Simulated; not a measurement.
# AlGaSiH (quartet): from a generated start to a stationary point

Aim: relax a generated start of AlGaSiH (quartet) and see which bonds hold.

Method: UKS PBE0/def2-TZVP; program: unnamed code, Gaussian basis.

## Step 1: Starting geometry

4 atoms, charge 0, spin multiplicity 4.

Atoms are counted from 1 here; the program's logs count them from 0.

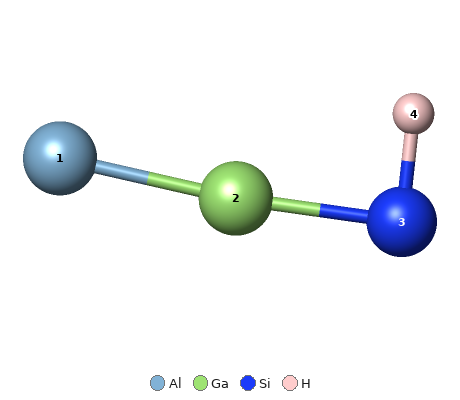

Start geometry, drawn with aluminium light blue, gallium green, silicon blue, hydrogen pink; atoms are numbered from 1 in the order of the file.

The start was built by rule and, where that kept it together, relaxed with GFN2-xTB. Sticks and bond lists go by distance. No spin-orbit coupling is included. 

## Step 2: The run

Input file in.yaml:

```yaml
crystal:
  periodic: [false, false, false]
  atoms:
    - {symbol: Al, position_ang: [-3.148192, 0.041462, -0.005468]}
    - {symbol: Ga, position_ang: [-0.584014, -0.398494, 0.004108]}
    - {symbol: Si, position_ang: [1.822117, -0.606889, -0.005497]}
    - {symbol: H, position_ang: [1.910089, 0.963920, 0.006858]}
basis:
  gaussian: {orbitals: def2-TZVP}
magnetization: {spin_polarized: true, initial_magnetization: 3}
hamiltonian: {xc: pbe0}
relax: {f_tol: 0.004, max_steps: 80}
```

On the command line:

```sh
dft run in.yaml --threads 1 --pin off --events-out ev --progress --plain --max-ram 2176MiB
```

What it wrote, shortened:

```text
Functional definition: PBE0
  name "PBE0"
  cite "Adamo & Barone, J. Chem. Phys. 110, 6158 (1999) doi:10.1063/1.478522"
  cite "Perdew, Burke & Ernzerhof, Phys. Rev. Lett. 77, 3865 (1996) doi:10.1103/PhysRevLett.77.3865"
  parent pbe
[...]
1004 factors; their error is unknown
[...]
mean field -66852.65117758 eV, -2456.7896164217 hartree, gradient 3.8e-7 eV, S^2 3.764711; 7 other end points of the search recorded, 0 dependent functions left out
[...]
reference -66852.65120649 eV, -2456.7896174840 hartree; 31, 28 occupied and 97, 100 virtual orbitals, 1004 factors
relax step   1: F+E_penalty+E_count = -66852.65117758 eV  Δ(F+E_penalty+E_count) = +0.000e0 eV  max|allowed force component| = 5.627e-1 eV/Å  Δτ_max = 0.0000 Å  (186 SCF iters, accepted)
[...]
relax step   6: F+E_penalty+E_count = -66852.68064887 eV  Δ(F+E_penalty+E_count) = -5.078e-4 eV  max|allowed force component| = 1.954e-2 eV/Å  Δτ_max = 0.0137 Å  (50 SCF iters, accepted)
[...]
relax step   7: F+E_penalty+E_count = -66852.68067866 eV  Δ(F+E_penalty+E_count) = -2.978e-5 eV  max|allowed force component| = 1.725e-3 eV/Å  Δτ_max = 0.0050 Å  (42 SCF iters, accepted)
1004 factors; their error is unknown
[...]
mean field -66852.68067866 eV, -2456.7907005662 hartree, gradient 1.4e-5 eV, S^2 3.764465; 8 other end points of the search recorded, 0 dependent functions left out
[...]
reference -66852.68070740 eV, -2456.7907016225 hartree; 31, 28 occupied and 97, 100 virtual orbitals, 1004 factors
Total energy: -66852.68070740 eV, -2456.7907016225 hartree
Atom 0 at    -3.155997    -0.092685    -0.002920 Å, force    -0.001110    -0.000024     0.000007 eV/Å
Atom 1 at    -0.604077    -0.191031    -0.001612 Å, force     0.001557     0.000854    -0.000010 eV/Å
Atom 2 at     1.740297    -0.609721    -0.002979 Å, force     0.000690    -0.001725    -0.000005 eV/Å
Atom 3 at     2.019776     0.893435     0.007512 Å, force    -0.001138     0.000895     0.000007 eV/Å
Dipole moment:    -0.411236     0.044787     0.000037 e Å
```

Run time: 1.8 min. Hardware: 1 thread of Arm Neoverse V1, shared host; peak memory 0.38 GiB.

Step by step:

```tsv
step	energy from step 1 (eV)	largest force component (eV/Å)
1	0.0000	0.5627
2	-0.0209	0.1157
3	-0.0248	0.0290
4	-0.0270	0.0276
5	-0.0290	0.1083
6	-0.0295	0.0195
7	-0.0295	0.0017
```

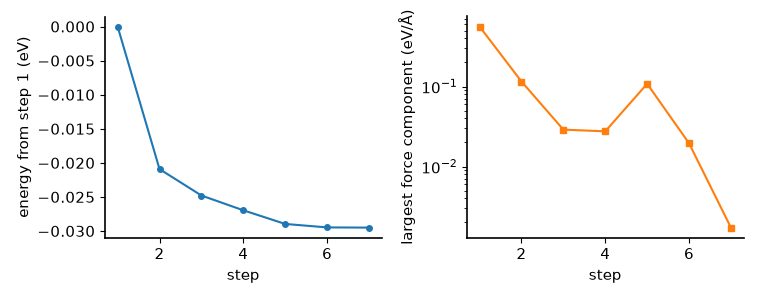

Energy and force, step by step.

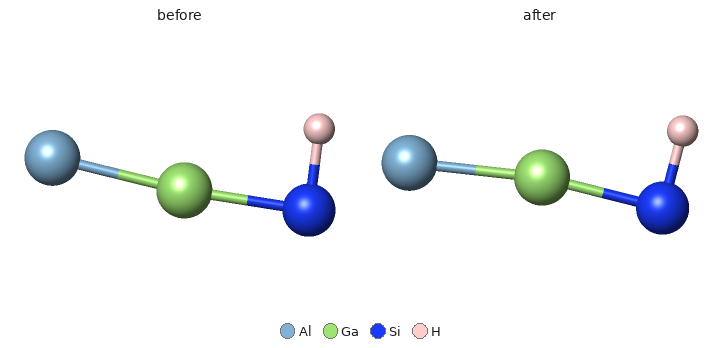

The geometry before (left) and after (right).

Bond lengths before and after, largest changes first:

```tsv
bond	before (Å)	after (Å)	change (Å)
Al1–Ga2	2.602	2.554	-0.048
Si3–H4	1.573	1.529	-0.044
Ga2–Si3	2.415	2.381	-0.034
```

Mulliken charges at the end point, from the report:

```tsv
atom	value (e)
Al1	0.12
Ga2	0.04
Si3	-0.16
H4	0.00
```

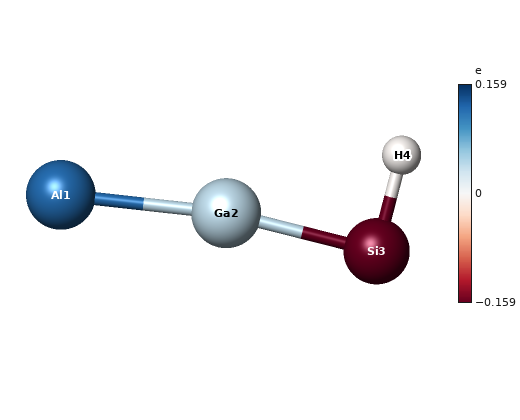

Mulliken charges at the end point, from the report, as colours on the atoms.

At the end: Bond lengths: Al1–Ga2 2.554 Å, Ga2–Si3 2.381 Å, Si3–H4 1.529 Å. Angles: Al1–Ga2–Si3 172.1°, Ga2–Si3–H4 90.4°.

## Step 3: Results

```
                  quantity           value
                     steps               7
             energy gained        0.030 eV
shift from the start (rms)         0.146 Å
              total energy  -66852.6807 eV
             dipole moment          1.99 D
                      ⟨S²⟩           3.764
```

What this shows: The bonds of the start are those of the end. Al1–Ga2 went from 2.602 to 2.554 Å. No vibrations were run, so this is a stationary point, not a proven minimum, and this spin need not be the ground state's.
